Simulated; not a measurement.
Consider Al.

```xyz
4
Lattice="-2.8055 0.1014 -0.0025 1.3149 2.5075 0.1603 -0.0082 -0.6026 -10.2899" Properties=species:S:1:pos:R:3 pbc="T T T"
Al    1.1563    2.4275    0.1277
Al   -0.0557    1.2737   -7.6082
Al    0.0406   -0.2041   -5.1849
Al   -1.3292    0.7153   -2.4515
```

Space group P1; a structure from a database of computed crystals, not necessarily the ambient phase; changed on purpose from its base cell (all atoms moved at random, sigma 0.1 A a component, cell strained at random, sigma 0.1); not relaxed (largest force 0.3 eV/Å); computed pressure about −7 GPa in this cell.

The calculation used DFT r2SCAN, scalar-relativistic, plane waves, PAW.

What can the converged valence pseudo-density and electron localisation function tell about the bonding?

Al–Al (2.81 Å): ρ is about 0.22 e/Å³ halfway; the ELF peaks at about 0.70 between the atoms.
Al–Al (2.88 Å): the density is about 0.2 e/Å³ at the midpoint; the ELF peaks at about 0.70 between the atoms.

Metal or insulator at this level of theory?

It is gapless in this calculation (a metal or semimetal).

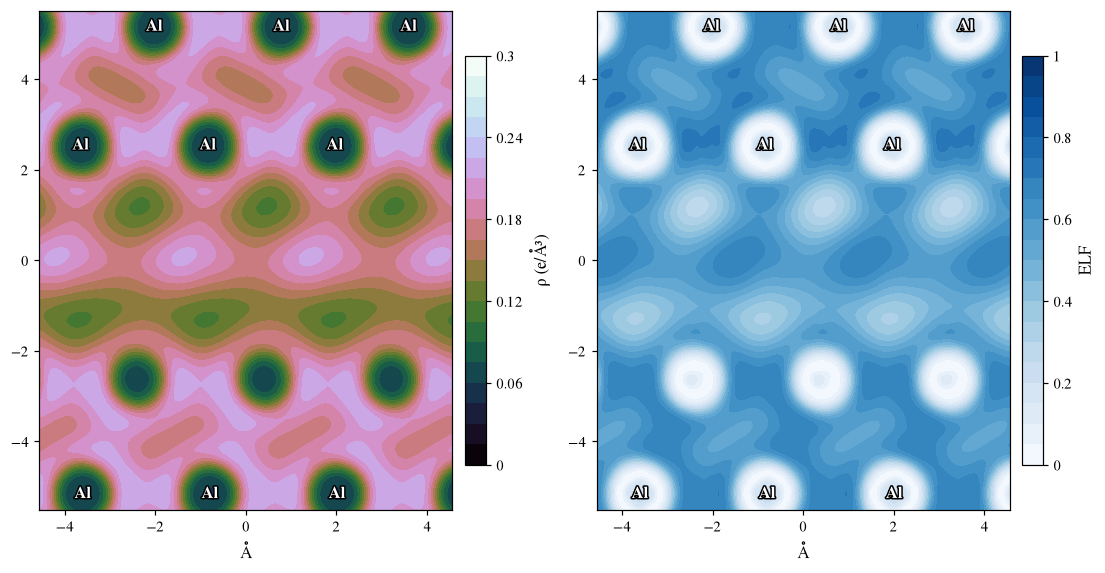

Computed valence pseudo-density and electron localisation function on the (011̄) plane of the conventional cell, in this order. Atoms just off the plane (Al, 0.3 Å away) can leave unmarked features too.

Run time: the r2SCAN single point behind this (4 atoms in its input) needed 26 s on 2 threads of Intel Xeon Platinum 8124M (Skylake/Cascade Lake), with a peak memory of 0.81 GiB. Command: `dft run input.yaml --threads 2 --pin off --max-ram 5120MiB --backend cpu --events-out ev --progress --plain --runs-dir out`. The host was shared, so the time is rough. The program was a development build.
